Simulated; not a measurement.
**Fe2Si: which magnetic order is lowest**

Aim: find out whether Fe2Si carries moments, and which collinear order costs least.

Method: PBEsol; plane-wave spin-polarised DFT, collinear, default PAW files, self-consistent single point.

## 1. The starting structure

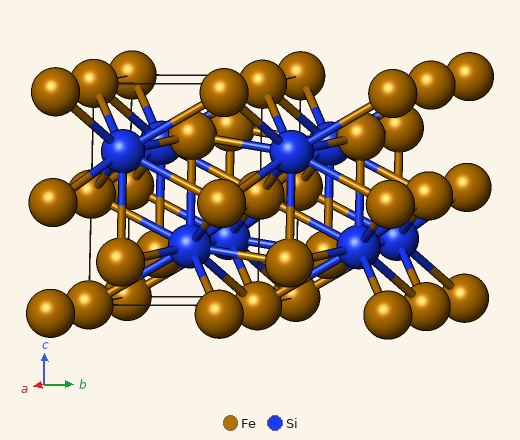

The cell as given, slightly off an axis (iron orange, silicon blue). 2×2×1 cells are drawn. Bonds to atoms that aren't drawn are left out. Some periodic images of atoms are drawn too.

## 2. Run 1 (ferro ++++)

The first start has every moment pointing the same way.

input.yaml

```yaml
crystal:
  lattice:
    - [4.052, 0.0, 0.0]
    - [-2.026, 3.5091349361, 0.0]
    - [0.0, 0.0, 5.085]
  atoms:
    - { symbol: Fe, position: [0.0, 0.0, 0.0], spin: 2.8 }
    - { symbol: Fe, position: [0.0, 0.0, 0.5], spin: 2.8 }
    - { symbol: Fe, position: [0.3333333333, 0.6666666667, 0.78], spin: 2.8 }
    - { symbol: Fe, position: [0.6666666667, 0.3333333333, 0.22], spin: 2.8 }
    - { symbol: Si, position: [0.3333333333, 0.6666666667, 0.28] }
    - { symbol: Si, position: [0.6666666667, 0.3333333333, 0.72] }
magnetization:
  spin_polarized: true
kpoints:
  mp_grid: { grid: [10, 10, 8] }
hamiltonian:
  xc: pbesol
scf:
  occupations: { method: fermi_dirac, width: 0.05 }
  lower_state_search: "off"
checkpoint:
  write: ground.run
  compress: false
  write_wavefunctions: false
  write_every: 100000
```

Started as:

```sh
$ dft run input.yaml --threads 4 --pin off --max-ram 8192MiB --backend cpu --events-out ev --progress --plain --runs-dir out
```

Numbers of over 12 decimals in the logs are rounded to 6 here.

What it wrote:

```text
Engine: dft, x86_64-unknown-linux-gnu
Pseudopotentials: kind: paw
Pseudopotential: Fe, paw, valence charge 16, recommended cutoff 420 eV (normal), Fe.paw
Pseudopotential: Si, paw, valence charge 4, recommended cutoff 420 eV (normal), Si.paw
Functional definition: PBEsol
  exchange = pbesol_x
  correlation = pbesol_c
Crystal: 6 atoms, lattice volume = 72.304 Å³
Basis set: ecut = 420 eV, 1397 PW (Γ)
Bands: 50, of which v1, the nominal top of the filled ones, is band 36 counted from 1 (35 counted from 0)
Symmetry: 12 space group operations
Space group: P-3m1 (ITA 164), of the structure as read, at distance tolerance 4.2e-5 Å
Magnetic group: BNS 164.85 (UNI 1315), of the structure as read, at distance tolerance 4.2e-5 Å
k-points: 94 of 800
Non-local potential: Fe, projectors of the file, l = 0: 3, l = 1: 2, l = 2: 3, l = 3: 1
Non-local potential: Si, projectors of the file, l = 0: 2, l = 1: 2, l = 2: 2
PAW form: soft (Blöchl's): semilocal exchange-correlation on the pseudo side does not see the compensation charge
PAW frozen core: Fe, regenerated for the run's functional, and the local potential with it (the file was generated under x = pbe(κ = 0.804, μ = 0.219515), c = pbe(β = 0.066725))
PAW frozen core: Si, regenerated for the run's functional, and the local potential with it (the file was generated under x = pbe(κ = 0.804, μ = 0.219515), c = pbe(β = 0.066725))
PAW one-centre angular grid: Fe, 590 points (default); XC on 64 Gauss nodes
PAW one-centre angular grid: Si, 110 points (default); XC on 64 Gauss nodes
Initial density: superposition of atomic densities (chi_scale 0.1, normalization cell)
Starting moments: Σ|m| = 11.2 μB on 4 of 6 sites
Initial wavefunctions: pseudopotential atomic-orbital guess
Functional: x = pbesol(κ = 0.804, μ = 0.123457), c = pbesol(β = 0.046)
SCF iter   1: F=—  HF=-19039.801805 eV  |F-HF|=—  |Δ(HF+E_count)|=         —  Δρ=6.78e-2 (↑5.26e-2 ↓6.78e-2)  dr2=2.89e0  dr2_m=1.80e0  M=8.392 μB ∫|m|=8.879 μB  β_m=0.30  ethr=3.10e-3  ⟨swp⟩=6.4  Hψ=34039  notcnv=0  defer=7
preconditioner: auto → Kerker (q_TF=auto, 2.726 Å⁻¹)  [metal: Δε(μ)=0.002 eV  Ē_g=7.304 eV  σ=0.050 eV  W_gap=0.01  n_scr=22 (ndim 8)  ℏωp=27.6 eV  f_vac=0.000  D(μ)=5.35/eV (n_scr^D=58)]
spin=Collinear: Kerker preconditioning applied to the charge; magnetization (m = ρ↑ − ρ↓) channel mixes plain (no charge-response kernel on spin).
SCF iter   2: F=—  HF=-19040.118682 eV  |F-HF|=—  |Δ(HF+E_count)|=   3.17e-1  Δρ=5.50e-2 (↑5.50e-2 ↓5.20e-2)  dr2=5.18e0  dr2_m=7.07e-1  M=8.396 μB ∫|m|=8.869 μB  β_m=0.30  ethr=3.10e-3  ⟨swp⟩=2.2  Hψ=13366  notcnv=0  defer=724
SCF iter   3: F=—  HF=-19040.088367 eV  |F-HF|=—  |Δ(HF+E_count)|=   3.03e-2  Δρ=4.53e-2 (↑3.62e-2 ↓4.53e-2)  dr2=1.47e0  dr2_m=7.95e-1  M=8.057 μB ∫|m|=8.653 μB  β_m=0.30  ethr=3.10e-3  ⟨swp⟩=2.1  Hψ=11306  notcnv=0  defer=724
SCF iter   4: F=—  HF=-19039.997768 eV  |F-HF|=—  |Δ(HF+E_count)|=   9.06e-2  Δρ=4.15e-2 (↑2.54e-2 ↓4.15e-2)  dr2=1.68e0  dr2_m=4.43e-1  M=7.972 μB ∫|m|=8.609 μB  β_m=0.30  ethr=2.04e-3  ⟨swp⟩=2.0  Hψ=12781  notcnv=0  defer=732
SCF iter   5: F=—  HF=-19039.999290 eV  |F-HF|=—  |Δ(HF+E_count)|=   1.52e-3  Δρ=1.93e-2 (↑1.93e-2 ↓1.83e-2)  dr2=5.19e-2  dr2_m=2.15e-1  M=7.902 μB ∫|m|=8.553 μB  β_m=0.30  ethr=2.04e-3  ⟨swp⟩=2.0  Hψ=10558  notcnv=0  defer=731
SCF iter   6: F=—  HF=-19040.031676 eV  |F-HF|=—  |Δ(HF+E_count)|=   3.24e-2  Δρ=1.77e-2 (↑1.58e-2 ↓1.77e-2)  dr2=9.18e-3  dr2_m=1.82e-1  M=7.781 μB ∫|m|=8.458 μB  β_m=0.30  ethr=7.20e-5  ⟨swp⟩=1.8  Hψ=10341  notcnv=0  defer=729
SCF iter   7: F=—  HF=-19040.053609 eV  |F-HF|=—  |Δ(HF+E_count)|=   2.19e-2  Δρ=1.49e-2 (↑1.49e-2 ↓1.26e-2)  dr2=9.01e-3  dr2_m=1.23e-1  M=7.708 μB ∫|m|=8.395 μB  β_m=0.30  ethr=1.27e-5  ⟨swp⟩=2.0  Hψ=14181  notcnv=0  defer=729
SCF iter   8: F=—  HF=-19040.070492 eV  |F-HF|=—  |Δ(HF+E_count)|=   1.69e-2  Δρ=1.38e-2 (↑1.18e-2 ↓1.38e-2)  dr2=8.95e-3  dr2_m=1.07e-1  M=7.617 μB ∫|m|=8.319 μB  β_m=0.30  ethr=1.25e-5  ⟨swp⟩=1.6  Hψ=10804  notcnv=0  defer=729
SCF iter   9: F=—  HF=-19040.082481 eV  |F-HF|=—  |Δ(HF+E_count)|=   1.20e-2  Δρ=1.17e-2 (↑1.04e-2 ↓1.17e-2)  dr2=5.89e-3  dr2_m=8.00e-2  M=7.549 μB ∫|m|=8.256 μB  β_m=0.30  ethr=1.24e-5  ⟨swp⟩=1.1  Hψ=8821  notcnv=0  defer=729
SCF iter  10: F=—  HF=-19040.091118 eV  |F-HF|=—  |Δ(HF+E_count)|=   8.64e-3  Δρ=1.08e-2 (↑8.87e-3 ↓1.08e-2)  dr2=1.00e-2  dr2_m=6.32e-2  M=7.485 μB ∫|m|=8.196 μB  β_m=0.30  ethr=8.19e-6  ⟨swp⟩=1.0  Hψ=8824  notcnv=0  defer=729
[...]
spin-set hold released at iteration 12 (site moments contracting): the magnetisation degrees of freedom join the quasi-Newton model from the next iteration; the mixer history was flushed
[...]
SCF iter  14: F=—  HF=-19040.118230 eV  |F-HF|=—  |Δ(HF+E_count)|=   1.44e-2  Δρ=1.40e-2 (↑5.45e-3 ↓1.40e-2)  dr2=1.98e-1  dr2_m=3.33e-2  M=7.239 μB ∫|m|=7.951 μB  β_m=0.26  ethr=4.99e-6  ⟨swp⟩=2.0  Hψ=17033  notcnv=0  defer=720  recentre
SCF iter  15: F=—  HF=-19040.113702 eV  |F-HF|=—  |Δ(HF+E_count)|=   4.53e-3  Δρ=8.55e-3 (↑5.52e-3 ↓8.55e-3)  dr2=7.89e-2  dr2_m=1.87e-2  M=7.235 μB ∫|m|=7.937 μB  β_m=0.16  ethr=4.99e-6  ⟨swp⟩=2.0  Hψ=17572  notcnv=0  defer=720
SCF iter  16: F=—  HF=-19040.114245 eV  |F-HF|=—  |Δ(HF+E_count)|=   5.43e-4  Δρ=3.45e-3 (↑3.45e-3 ↓2.95e-3)  dr2=3.74e-4  dr2_m=6.60e-3  M=7.144 μB ∫|m|=7.840 μB  β_m=0.54  ethr=4.99e-6  ⟨swp⟩=2.5  Hψ=16929  notcnv=0  defer=720
SCF iter  17: F=—  HF=-19040.117234 eV  |F-HF|=—  |Δ(HF+E_count)|=   2.99e-3  Δρ=8.32e-4 (↑6.94e-4 ↓8.32e-4)  dr2=1.89e-4  dr2_m=3.18e-4  M=6.955 μB ∫|m|=7.631 μB  β_m=0.77  ethr=5.20e-7  ⟨swp⟩=2.7  Hψ=17081  notcnv=0  defer=720
SCF iter  18: F=—  HF=-19040.117656 eV  |F-HF|=—  |Δ(HF+E_count)|=   4.22e-4  Δρ=5.78e-4 (↑3.09e-4 ↓5.78e-4)  dr2=4.26e-4  dr2_m=3.11e-5  M=6.924 μB ∫|m|=7.584 μB  β_m=0.72  ethr=2.63e-7  ⟨swp⟩=2.3  Hψ=15643  notcnv=0  defer=712
SCF iter  19: F=—  HF=-19040.117632 eV  |F-HF|=—  |Δ(HF+E_count)|=   2.39e-5  Δρ=2.49e-4 (↑2.13e-4 ↓2.49e-4)  dr2=9.34e-5  dr2_m=8.48e-6  M=6.925 μB ∫|m|=7.585 μB  β_m=0.61  ethr=2.63e-7  ⟨swp⟩=2.7  Hψ=16510  notcnv=0  defer=712
SCF iter  20: F=—  HF=-19040.117620 eV  |F-HF|=—  |Δ(HF+E_count)|=   1.20e-5  Δρ=5.46e-5 (↑5.46e-5 ↓4.20e-5)  dr2=1.54e-6  dr2_m=9.03e-7  M=6.928 μB ∫|m|=7.588 μB  β_m=0.81  ethr=1.30e-7  ⟨swp⟩=2.0  Hψ=11472  notcnv=0  defer=712
SCF iter  21: F=—  HF=-19040.117621 eV  |F-HF|=—  |Δ(HF+E_count)|=   7.67e-7  Δρ=5.07e-5 (↑2.28e-5 ↓5.07e-5)  dr2=3.94e-6  dr2_m=2.24e-7  M=6.927 μB ∫|m|=7.587 μB  β_m=0.81  ethr=2.14e-9  ⟨swp⟩=2.0  Hψ=12978  notcnv=0  defer=712
SCF iter  22: F=—  HF=-19040.117621 eV  |F-HF|=—  |Δ(HF+E_count)|=   1.38e-7  Δρ=1.95e-5 (↑3.94e-6 ↓1.95e-5)  dr2=4.16e-7  dr2_m=4.74e-8  M=6.926 μB ∫|m|=7.586 μB  β_m=0.90  ethr=2.14e-9  ⟨swp⟩=1.2  Hψ=8874  notcnv=0  defer=712
SCF iter  23: F=-19040.117621 eV  HF=-19040.117621 eV  |F-HF|=8.30e-9  |Δ(HF+E_count)|=   6.92e-9  Δρ=4.88e-6 (↑2.11e-6 ↓4.88e-6)  dr2=1.01e-8  dr2_m=6.51e-9  M=6.926 μB ∫|m|=7.586 μB  ethr=1.39e-10  ⟨swp⟩=1.0  Hψ=18845  notcnv=0
SCF 1 converged in 23 iterations: F = -19040.117621 eV  dr2 = 1.01e-8
  greatest PAW one-centre occupation: 1.002 electrons in one spin orbital (limit 2), on the Fe atom at site 0 (counted from 0), in its partial waves of l = 1
SCF converged after 23 iterations
Magnetization: 6.9263 μB (39.4632 up, 32.5368 down)
Absolute magnetization: 7.5863 μB (∫|ρ↑−ρ↓|, with the PAW one-centre terms)
Spin contamination: 0.1381 ħ² per cell (⟨S²⟩ above its minimum at these occupations)
Per-site moments (μB) at R_I (Å): [(2.559998, 1.048781), (1.829445, 1.048781), (1.370256, 0.973184), (1.370256, 0.973184), (-0.068704, 0.973184), (-0.068704, 0.973184)]
Free energy (F): -19040.117621 eV
Harris-Foulkes:  -19040.117621 eV  (|F-HF|=8.30e-9)
Internal energy: -19040.073248 eV  (E = F + TS)
E sigma→0 (E₀):  -19040.095434 eV
Entropy (-TS):   -0.044373 eV (-7.395 meV/atom)
Fermi energy:    15.975743 eV
--- Per-component energies (eV) ---
  E_band       = -938.919365
  E_kinetic    = 1491.661646
  E_local      = -10095.803387  (includes V_loc(G=0)·N_el)
  E_nonlocal   = 927.895676
  E_hartree    = 4317.553254
  E_xc         = -579.985595
  E_vxc        = -702.310956  (∫ρ·V_xc dr)
  E_paw        = -6337.727680  (= ΣΔE_a)
  E_vpaw       = -1195.474344  (= ΣTr[D̂ρ^β])
  E_aug_tail   = 0.003302  (compensation charges beyond the density's cutoff)
  E_ewald      = -8764.450393
  E_core_change = 0.779928  (= ΣΔE_core)
  E_smearing   = -0.044373  (= −TS)
  E_closure    = 0.000000  (closes the sum)
  Σ components = -19040.117621   (vs F -19040.117621, Δ=0.00e0)
```

The job ended after 9.3 s (4 threads of Intel Xeon Platinum 8559C (Emerald Rapids), shared host; peak memory 0.78 GiB).

Site moment by atom:

| atom | site moment (μB) |
| --- | --- |
| Fe1 | 2.56 |
| Fe2 | 1.83 |
| Fe3 | 1.37 |
| Fe4 | 1.37 |
| Si5 | -0.07 |
| Si6 | -0.07 |

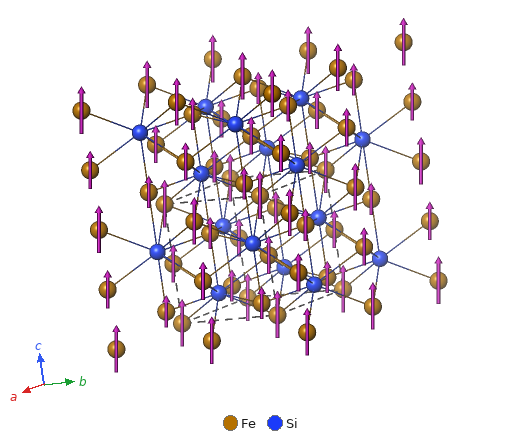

Site moment as arrows, the longest 2.56 μB. Up and down stand for the sign. Arrows give size and sign along the axis of quantisation, drawn up and down the page. Bonds to atoms that aren't drawn are left out. 2×2×2 cells are drawn. Some periodic images of atoms are drawn too.

The run ends ferromagnetic, with moments up to 2.56 μB.

## 3. Run 2 (antiferro +−+−)

Opposed moments come next; the k mesh has the same density, so that energies compare.

input.yaml, the sections that differ from step 2:

```yaml
crystal:
  lattice:
    - [4.052, 0.0, 0.0]
    - [-2.026, 3.5091349361, 0.0]
    - [0.0, 0.0, 5.085]
  atoms:
    - { symbol: Fe, position: [0.0, 0.0, 0.0], spin: 2.8 }
    - { symbol: Fe, position: [0.0, 0.0, 0.5], spin: -2.8 }
    - { symbol: Fe, position: [0.3333333333, 0.6666666667, 0.78], spin: 2.8 }
    - { symbol: Fe, position: [0.6666666667, 0.3333333333, 0.22], spin: -2.8 }
    - { symbol: Si, position: [0.3333333333, 0.6666666667, 0.28] }
    - { symbol: Si, position: [0.6666666667, 0.3333333333, 0.72] }
# magnetization, kpoints, hamiltonian, scf, checkpoint: as in step 2
```

What it wrote:

```text
[...]
Crystal: 6 atoms, lattice volume = 72.304 Å³
Basis set: ecut = 420 eV, 1397 PW (Γ)
Bands: 50, of which v1, the nominal top of the filled ones, is band 36 counted from 1 (35 counted from 0)
Symmetry: 6 space group operations
[...]
k-points: 94 of 800 (time reversal used)
[...]
Starting moments: Σ|m| = 11.2 μB on 4 of 6 sites
Starting magnetic order: compensated ferrimagnet; no operation exchanges its spin sublattices
[...]
SCF iter   1: F=—  HF=-19039.335382 eV  |F-HF|=—  |Δ(HF+E_count)|=         —  Δρ=6.86e-2 (↑6.17e-2 ↓6.86e-2)  dr2=3.43e0  dr2_m=2.07e0  M=0.221 μB ∫|m|=8.562 μB  β_m=0.30  ethr=3.10e-3  ⟨swp⟩=5.7  Hψ=33624  notcnv=0  defer=37
[...]
SCF iter  16: F=—  HF=-19039.625078 eV  |F-HF|=—  |Δ(HF+E_count)|=   5.80e-3  Δρ=1.07e-2 (↑1.07e-2 ↓1.04e-2)  dr2=6.46e-2  dr2_m=6.21e-2  M=1.074 μB ∫|m|=6.881 μB  β_m=0.30  ethr=7.29e-6  ⟨swp⟩=1.0  Hψ=8798  notcnv=0  defer=644
[...]
spin-set hold released at iteration 16 (site moments' squared step at or under half its running peak, from the soft ceiling on): the magnetisation degrees of freedom join the quasi-Newton model from the next iteration; the mixer history was flushed
SCF iter  17: F=—  HF=-19039.635203 eV  |F-HF|=—  |Δ(HF+E_count)|=   1.01e-2  Δρ=1.24e-2 (↑8.54e-3 ↓1.24e-2)  dr2=1.90e-1  dr2_m=3.26e-2  M=0.975 μB ∫|m|=6.810 μB  β_m=0.31  ethr=7.29e-6  ⟨swp⟩=2.0  Hψ=17414  notcnv=0  defer=644
[...]
SCF iter  82: F=—  HF=-19039.635884 eV  |F-HF|=—  |Δ(HF+E_count)|=   2.28e-2  Δρ=1.00e-2 (↑8.80e-3 ↓1.00e-2)  dr2=1.22e-1  dr2_m=3.65e-2  M=1.055 μB ∫|m|=6.475 μB  ethr=8.84e-7  ⟨swp⟩=1.0  Hψ=30632  notcnv=0
[...]
iteration 82: the SCF's residuals had fallen too slowly under its mixing. It goes on by minimising its free energy, and can end on another state than longer mixing would; under `scf.algorithm: density_mixing` no SCF does so, but by `scf.convergence.dm_fallback`
SCF iter  83: F=—  HF=-19039.694868 eV  |F-HF|=—  |Δ(HF+E_count)|=   5.90e-2  Δρ=9.76e-3 (↑9.76e-3 ↓9.04e-3)  dr2=9.26e-2  dr2_m=3.95e-2  M=2.416 μB ∫|m|=5.318 μB  ethr=8.84e-7  ⟨swp⟩=5.6  Hψ=68591  notcnv=0
[...]
SCF iter  91: F=-19040.117621 eV  HF=-19040.117621 eV  |F-HF|=1.11e-8  |Δ(HF+E_count)|=  1.02e-10  Δρ=4.34e-6 (↑4.34e-6 ↓2.11e-6)  dr2=1.26e-8  dr2_m=5.84e-9  M=6.926 μB ∫|m|=7.586 μB  ethr=1.74e-11  ⟨swp⟩=1.0  Hψ=26164  notcnv=0
WARN: the starting moments were not kept: 2 of 4 ended reversed and 2 kept their direction, counting a site from 0.1 of the cell's largest site moment. The largest reversed, site 1 (counted from 0, in the order of the report's site_moments_mub), started with -2.8 μB and closes at +1.8e0 μB in its sphere. The starting moments cancel, and the net magnetisation is 7.0e0 μB in size, over 0.1 of its absolute magnetisation [...]
SCF 1 converged in 91 iterations: F = -19040.117621 eV  dr2 = 1.26e-8
[...]
SCF converged after 91 iterations
Magnetization: 6.9265 μB (39.4632 up, 32.5368 down)
Absolute magnetization: 7.5864 μB (∫|ρ↑−ρ↓|, with the PAW one-centre terms)
[...]
Per-site moments (μB) at R_I (Å): [(2.559988, 1.048781), (1.829440, 1.048781), (1.370299, 0.973184), (1.370363, 0.973184), (-0.068708, 0.973184), (-0.068707, 0.973184)]
Free energy (F): -19040.117621 eV
[...]
Internal energy: -19040.073248 eV  (E = F + TS)
E sigma→0 (E₀):  -19040.095434 eV
Entropy (-TS):   -0.044373 eV (-7.395 meV/atom)
Fermi energy:    15.975756 eV
[...]
--- Band table (eV; the first three rows and the last of 188) ---
  k-point 0 ↑: bands = [... 32 lower, 14.5500, 14.7108, 14.7108, 15.2115, 15.4670, 15.4670, 16.1313, 18.1896, ... 10 higher]
  k-point 1 ↑: bands = [... 32 lower, 14.4730, 14.7413, 14.7413, 15.1236, 15.4453, 15.4453, 16.4048, 18.1050, ... 10 higher]
  k-point 2 ↑: bands = [... 32 lower, 14.4794, 14.8068, 14.8068, 14.8800, 15.3879, 15.3879, 17.0955, 17.9786, ... 10 higher]
  k-point 93 ↓: bands = [... 32 lower, 15.9365, 16.1031, 16.4548, 16.5358, 16.5842, 16.5883, 16.7709, 17.0392, ... 10 higher]
```

The job ended after 2.3 min (4 threads; peak memory 2.1 GiB; 8.8 min of CPU time).

Site moment by atom:

| atom | site moment (μB) |
| --- | --- |
| Fe1 | 2.56 |
| Fe2 | 1.83 |
| Fe3 | 1.37 |
| Fe4 | 1.37 |
| Si5 | -0.07 |
| Si6 | -0.07 |

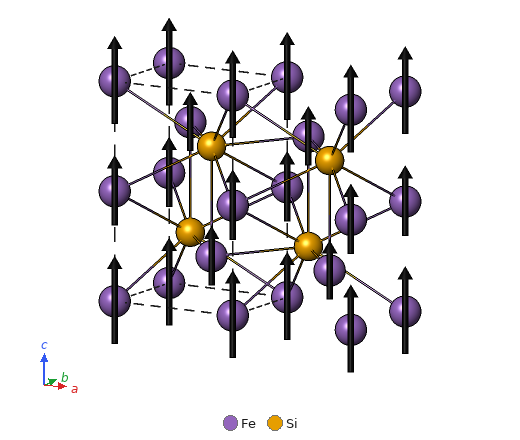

Site moment as arrows, the longest 2.56 μB. Up and down stand for the sign. Arrows give size and sign along the axis of quantisation, drawn up and down the page. Bonds to atoms that aren't drawn are left out. 2×1×1 cells are drawn. Some periodic images of atoms are drawn too.

The run ends ferromagnetic, with moments up to 2.56 μB; some typed moments turned over.

(Continued in part 2 of 2.)

[Logs and program files are shortened in this print: banners, set-up blocks, solver, clock and traceback lines can be left out without a mark of their own.]

[Logs are printed without paths, hosts, clocks, repeated set-up lines and the standing remarks that a program may print on its own settings, such as how far it seeks lower states.]

[Hosts, paths, dates, database ids (printed as entryN), source tags and the programs' standing remarks are cut or masked in the printed files.]

[Where a cell is said to come from a database of computed structures, the database is the Materials Project.]
